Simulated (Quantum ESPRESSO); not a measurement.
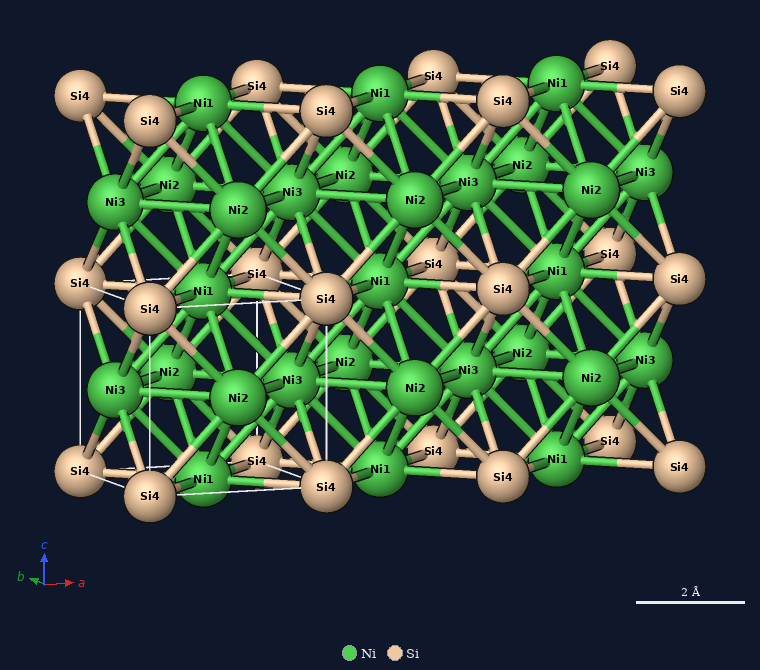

Fig. 1: The structure as given in the input (ball-and-stick view of the cell of the calculation, repeated 3 × 1 × 2, seen slightly off an axis; atoms are numbered from 1 in the order of the input). An atom can appear more than once, as a periodic image. Near neighbours in the periodic cell (some may lie outside the picture): Ni has 8 Ni at 2.50 Å and 4 Si at 2.50 Å; Si has 12 Ni at 2.50 Å.

## Run report: Ni₃Si, relaxation of cell and atoms (part 1 of 2)

The run: relaxation of cell and atoms of Ni₃Si (Pm-3m, 4 atoms in the cell). Method and program: Kohn-Sham DFT of a periodic cell, PBEsol, GBRV 1.5 PBEsol, spin-polarised (Quantum ESPRESSO 7.5).

The structure derives from an entry of the Crystallography Open Database.

### Input
```
&CONTROL
  calculation = 'vc-relax'
  prefix = 'pwscf'
  outdir = './tmp'
  pseudo_dir = './pseudo'
  tprnfor = .true.
  tstress = .true.
  disk_io = 'low'
  nstep = 40
  forc_conv_thr = 0.0004
  etot_conv_thr = 1d-05
/
&SYSTEM
  ibrav = 0
  nat = 4
  ntyp = 2
  ecutwfc = 52
  ecutrho = 414
  nbnd = 42
  occupations = 'smearing'
  smearing = 'fd'
  degauss = 0.00367493
  nspin = 2
  starting_magnetization(1) = 0.0556
  starting_magnetization(2) = 0
/
&ELECTRONS
  conv_thr = 8d-10
  electron_maxstep = 120
  mixing_beta = 0.3
/
&IONS
  ion_dynamics = 'bfgs'
/
&CELL
  cell_dynamics = 'bfgs'
  press = 0
  press_conv_thr = 0.3
/
ATOMIC_SPECIES
Ni    58.6934 ni_pbesol_v1.4.uspp.F.UPF
Si    28.0850 si_pbesol_v1.uspp.F.UPF
CELL_PARAMETERS bohr
   6.6934099334    0.0000000000    0.0000000000
   0.0000000000    6.6934099334    0.0000000000
   0.0000000000    0.0000000000    6.6934099334
ATOMIC_POSITIONS bohr
Ni     3.3467049667    3.3467049667    0.0000000000
Ni     3.3467049667    0.0000000000    3.3467049667
Ni     0.0000000000    3.3467049667    3.3467049667
Si     0.0000000000    0.0000000000    0.0000000000
K_POINTS automatic
4 4 4 0 0 0
```

Hardware: 2 threads of Arm Neoverse V2, 24 GiB of memory available, shared host.

Launch command:
```bash
OMP_NUM_THREADS=1 mpirun -n 2 pw.x -nk 2 -in pw.in > pw.out
```

### The program's output
```
This program is part of the open-source Quantum ESPRESSO suite
     for quantum simulation of materials; please cite
         "P. Giannozzi et al., J. Phys.:Condens. Matter 21 395502 (2009);
         "P. Giannozzi et al., J. Phys.:Condens. Matter 29 465901 (2017);
         "P. Giannozzi et al., J. Chem. Phys. 152 154105 (2020);
          URL
     in publications or presentations arising from this work. More details at

     Message from routine setup:
     using ibrav=0 with symmetry is DISCOURAGED, use correct ibrav instead

     K-points division:     npool     =       2
     Subspace diagonalization in iterative solution of the eigenvalue problem:
     a serial algorithm will be used

     G-vector sticks info
     --------------------
     sticks:   dense  smooth     PW     G-vecs:    dense   smooth      PW
     Sum        1481     749    233                42691    15275    2601

     Using Slab Decomposition

     bravais-lattice index     =            0
     lattice parameter (alat)  =       6.6934  a.u.
     unit-cell volume          =     299.8764 (a.u.)^3
     number of atoms/cell      =            4
     number of atomic types    =            2
     number of electrons       =        58.00
     number of Kohn-Sham states=           42
     kinetic-energy cutoff     =      52.0000  Ry
     charge density cutoff     =     414.0000  Ry
     scf convergence threshold =      8.0E-10
     mixing beta               =       0.3000
     number of iterations used =            8  plain     mixing
     energy convergence thresh.=      1.0E-05
     force convergence thresh. =      4.0E-04
     press convergence thresh. =      3.0E-01
     Exchange-correlation= SLA  PW   PSX  PSC
                           (   1   4  10   8   0   0   0)
     nstep                     =           40

     celldm(1)=   6.693410  celldm(2)=   0.000000  celldm(3)=   0.000000
     celldm(4)=   0.000000  celldm(5)=   0.000000  celldm(6)=   0.000000

     crystal axes: (cart. coord. in units of alat)
               a(1) = (   1.000000   0.000000   0.000000 )
               a(2) = (   0.000000   1.000000   0.000000 )
               a(3) = (   0.000000   0.000000   1.000000 )

     reciprocal axes: (cart. coord. in units 2 pi/alat)
               b(1) = (  1.000000  0.000000  0.000000 )
               b(2) = (  0.000000  1.000000  0.000000 )
               b(3) = (  0.000000  0.000000  1.000000 )

     PseudoPot. # 1 for Ni read from file:
     ni_pbesol_v1.4.uspp.F.UPF
     Pseudo is Ultrasoft + core correction, Zval = 18.0
     Generated by new atomic code, or converted to UPF format
     Using radial grid of  865 points,  6 beta functions with:
                l(1) =   0
                l(2) =   0
                l(3) =   1
                l(4) =   1
                l(5) =   2
                l(6) =   2
     Q(r) pseudized with 10 coefficients,  rinner =    0.980   0.980   0.980
                                                       0.980   0.980

     PseudoPot. # 2 for Si read from file:
     si_pbesol_v1.uspp.F.UPF
     Pseudo is Ultrasoft + core correction, Zval =  4.0
     Generated by new atomic code, or converted to UPF format
     Using radial grid of  899 points,  6 beta functions with:
                l(1) =   0
                l(2) =   0
                l(3) =   1
                l(4) =   1
                l(5) =   2
                l(6) =   2
     Q(r) pseudized with  8 coefficients,  rinner =    0.900   0.900   0.900
                                                       0.900   0.900

     atomic species   valence    mass     pseudopotential
     Ni               18.00    58.69340     Ni( 1.00)
     Si                4.00    28.08500     Si( 1.00)

     Starting magnetic structure
     atomic species   magnetization
     Ni              0.056
     Si              0.000

     48 Sym. Ops., with inversion, found

   Cartesian axes

     site n.     atom                  positions (alat units)
         1        Ni     tau(   1) = (   0.5000000   0.5000000   0.0000000  )
         2        Ni     tau(   2) = (   0.5000000   0.0000000   0.5000000  )
         3        Ni     tau(   3) = (   0.0000000   0.5000000   0.5000000  )
         4        Si     tau(   4) = (   0.0000000   0.0000000   0.0000000  )

     number of k points=    10  Fermi-Dirac smearing, width (Ry)=  0.0037
                       cart. coord. in units 2pi/alat
        k(    1) = (   0.0000000   0.0000000   0.0000000), wk =   0.0156250
        k(    2) = (   0.0000000   0.0000000   0.2500000), wk =   0.0937500
        k(    3) = (   0.0000000   0.0000000  -0.5000000), wk =   0.0468750
        k(    4) = (   0.0000000   0.2500000   0.2500000), wk =   0.1875000
        k(    5) = (   0.0000000   0.2500000  -0.5000000), wk =   0.1875000
        k(    6) = (   0.0000000  -0.5000000  -0.5000000), wk =   0.0468750
        k(    7) = (   0.2500000   0.2500000   0.2500000), wk =   0.1250000
        k(    8) = (   0.2500000   0.2500000  -0.5000000), wk =   0.1875000
        k(    9) = (   0.2500000  -0.5000000  -0.5000000), wk =   0.0937500
        k(   10) = (  -0.5000000  -0.5000000  -0.5000000), wk =   0.0156250

     Dense  grid:    42691 G-vectors     FFT dimensions: (  45,  45,  45)

     Smooth grid:    15275 G-vectors     FFT dimensions: (  32,  32,  32)

     Check: negative core charge=   -0.000011
     Generating pointlists ...
     new r_m :   0.2917 (alat units)  1.9523 (a.u.) for type    1
     new r_m :   0.2917 (alat units)  1.9523 (a.u.) for type    2

     Initial potential from superposition of free atoms

     starting charge      51.9994, renormalised to      58.0000
     Starting wfcs are   43 randomized atomic wfcs

     Self-consistent Calculation

     iteration #  1     ecut=    52.00 Ry     beta= 0.30
     Davidson diagonalization with overlap
     ethr =  1.00E-02,  avg # of iterations =  5.8

     total energy              =   -1001.57526706 Ry
     estimated scf accuracy    <     139.50204167 Ry

     total magnetization       =     0.46 Bohr mag/cell
     absolute magnetization    =     0.54 Bohr mag/cell

     iteration #  2     ecut=    52.00 Ry     beta= 0.30
     Davidson diagonalization with overlap
     ethr =  1.00E-02,  avg # of iterations =  3.0

     total energy              =   -1037.07467311 Ry
     estimated scf accuracy    <      26.92599100 Ry

     total magnetization       =     0.07 Bohr mag/cell
     absolute magnetization    =     0.15 Bohr mag/cell

     iteration #  3     ecut=    52.00 Ry     beta= 0.30
     Davidson diagonalization with overlap
     ethr =  1.00E-02,  avg # of iterations =  2.0

     total energy              =   -1039.42914680 Ry
     estimated scf accuracy    <       2.00722462 Ry

     total magnetization       =     0.23 Bohr mag/cell
     absolute magnetization    =     0.50 Bohr mag/cell

     iteration #  4     ecut=    52.00 Ry     beta= 0.30
     Davidson diagonalization with overlap
     ethr =  3.46E-03,  avg # of iterations =  1.0

     total energy              =   -1038.97425321 Ry
     estimated scf accuracy    <       1.56735488 Ry

     total magnetization       =     0.24 Bohr mag/cell
     absolute magnetization    =     0.50 Bohr mag/cell

     iteration #  5     ecut=    52.00 Ry     beta= 0.30
     Davidson diagonalization with overlap
     ethr =  2.70E-03,  avg # of iterations =  2.3

     total energy              =   -1038.32009680 Ry
     estimated scf accuracy    <       1.94466892 Ry

     total magnetization       =     0.15 Bohr mag/cell
     absolute magnetization    =     0.28 Bohr mag/cell

     iteration #  6     ecut=    52.00 Ry     beta= 0.30
     Davidson diagonalization with overlap
     ethr =  2.70E-03,  avg # of iterations =  2.1

     total energy              =   -1039.05030161 Ry
     estimated scf accuracy    <       1.58742377 Ry

     total magnetization       =     0.41 Bohr mag/cell
     absolute magnetization    =     0.58 Bohr mag/cell

     iteration #  7     ecut=    52.00 Ry     beta= 0.30
     Davidson diagonalization with overlap
     ethr =  2.70E-03,  avg # of iterations =  1.0

     total energy              =   -1038.86110002 Ry
     estimated scf accuracy    <       0.70552358 Ry

     total magnetization       =     0.32 Bohr mag/cell
     absolute magnetization    =     0.48 Bohr mag/cell

     iteration #  8     ecut=    52.00 Ry     beta= 0.30
     Davidson diagonalization with overlap
     ethr =  1.22E-03,  avg # of iterations =  2.1

     total energy              =   -1038.96760246 Ry
     estimated scf accuracy    <       0.00608163 Ry

     total magnetization       =     0.14 Bohr mag/cell
     absolute magnetization    =     0.25 Bohr mag/cell

     iteration #  9     ecut=    52.00 Ry     beta= 0.30
     Davidson diagonalization with overlap
     ethr =  1.05E-05,  avg # of iterations =  3.7

     total energy              =   -1038.96472372 Ry
     estimated scf accuracy    <       0.00740208 Ry

     total magnetization       =     0.14 Bohr mag/cell
     absolute magnetization    =     0.25 Bohr mag/cell

     iteration # 10     ecut=    52.00 Ry     beta= 0.30
     Davidson diagonalization with overlap
     ethr =  1.05E-05,  avg # of iterations =  2.1

     total energy              =   -1038.97502272 Ry
     estimated scf accuracy    <       0.02476842 Ry

     total magnetization       =     0.16 Bohr mag/cell
     absolute magnetization    =     0.26 Bohr mag/cell

[... 63 further cycles ...]
     iteration #  9     ecut=    52.00 Ry     beta= 0.30
     Davidson diagonalization with overlap
     ethr =  1.12E-05,  avg # of iterations =  1.3

     total energy              =   -1038.97705706 Ry
     estimated scf accuracy    <       0.00547060 Ry

     total magnetization       =    -0.00 Bohr mag/cell
     absolute magnetization    =     0.00 Bohr mag/cell

     iteration # 10     ecut=    52.00 Ry     beta= 0.30
     Davidson diagonalization with overlap
     ethr =  9.43E-06,  avg # of iterations =  2.0

     total energy              =   -1038.97777829 Ry
     estimated scf accuracy    <       0.00002966 Ry

     total magnetization       =    -0.00 Bohr mag/cell
     absolute magnetization    =     0.00 Bohr mag/cell

     iteration # 11     ecut=    52.00 Ry     beta= 0.30
     Davidson diagonalization with overlap
     ethr =  5.11E-08,  avg # of iterations =  2.1

     total energy              =   -1038.97777968 Ry
     estimated scf accuracy    <       0.00000517 Ry

     total magnetization       =    -0.00 Bohr mag/cell
     absolute magnetization    =     0.00 Bohr mag/cell

     iteration # 12     ecut=    52.00 Ry     beta= 0.30
     Davidson diagonalization with overlap
     ethr =  8.92E-09,  avg # of iterations =  2.1

     total energy              =   -1038.97777967 Ry
     estimated scf accuracy    <       0.00001144 Ry

     total magnetization       =    -0.00 Bohr mag/cell
     absolute magnetization    =     0.00 Bohr mag/cell

     iteration # 13     ecut=    52.00 Ry     beta= 0.30
     Davidson diagonalization with overlap
     ethr =  8.92E-09,  avg # of iterations =  2.0

     total energy              =   -1038.97778122 Ry
     estimated scf accuracy    <       0.00000003 Ry

     total magnetization       =    -0.00 Bohr mag/cell
     absolute magnetization    =     0.00 Bohr mag/cell

     iteration # 14     ecut=    52.00 Ry     beta= 0.30
     Davidson diagonalization with overlap
     ethr =  5.99E-11,  avg # of iterations =  4.6

     total energy              =   -1038.97778124 Ry
     estimated scf accuracy    <       0.00000002 Ry

     total magnetization       =    -0.00 Bohr mag/cell
     absolute magnetization    =     0.00 Bohr mag/cell

     iteration # 15     ecut=    52.00 Ry     beta= 0.30
     Davidson diagonalization with overlap
     ethr =  3.53E-11,  avg # of iterations =  1.1

     total energy              =   -1038.97778125 Ry
     estimated scf accuracy    <          2.8E-11 Ry

     total magnetization       =    -0.00 Bohr mag/cell
     absolute magnetization    =     0.00 Bohr mag/cell

     iteration # 16     ecut=    52.00 Ry     beta= 0.30
     Davidson diagonalization with overlap
     ethr =  1.00E-13,  avg # of iterations =  3.1

     total energy              =   -1038.97778125 Ry
     estimated scf accuracy    <          4.1E-11 Ry

     total magnetization       =    -0.00 Bohr mag/cell
     absolute magnetization    =     0.00 Bohr mag/cell

     iteration # 17     ecut=    52.00 Ry     beta= 0.30
     Davidson diagonalization with overlap
     ethr =  1.00E-13,  avg # of iterations =  2.5

     total energy              =   -1038.97778125 Ry
     estimated scf accuracy    <          7.5E-11 Ry

     total magnetization       =    -0.00 Bohr mag/cell
     absolute magnetization    =     0.00 Bohr mag/cell

     iteration # 18     ecut=    52.00 Ry     beta= 0.30
     Davidson diagonalization with overlap
     ethr =  1.00E-13,  avg # of iterations =  2.0

     Magnetic moment per site  (integrated on atomic sphere of radius R)
     atom   1 (R=0.285)  charge= 16.7423  magn= -0.0000
     atom   2 (R=0.285)  charge= 16.7423  magn= -0.0000
     atom   3 (R=0.285)  charge= 16.7423  magn= -0.0000
     atom   4 (R=0.285)  charge=  2.0401  magn=  0.0000

     End of self-consistent calculation

 ------ SPIN UP ------------

          k = 0.0000 0.0000 0.0000 (  1791 PWs)   bands (ev):
```

The PBEsol cell relaxation behind this (4 atoms in its input) took 1.9 min on 2 MPI ranks of Arm Neoverse V2. The machine was shared, so the time is rough.
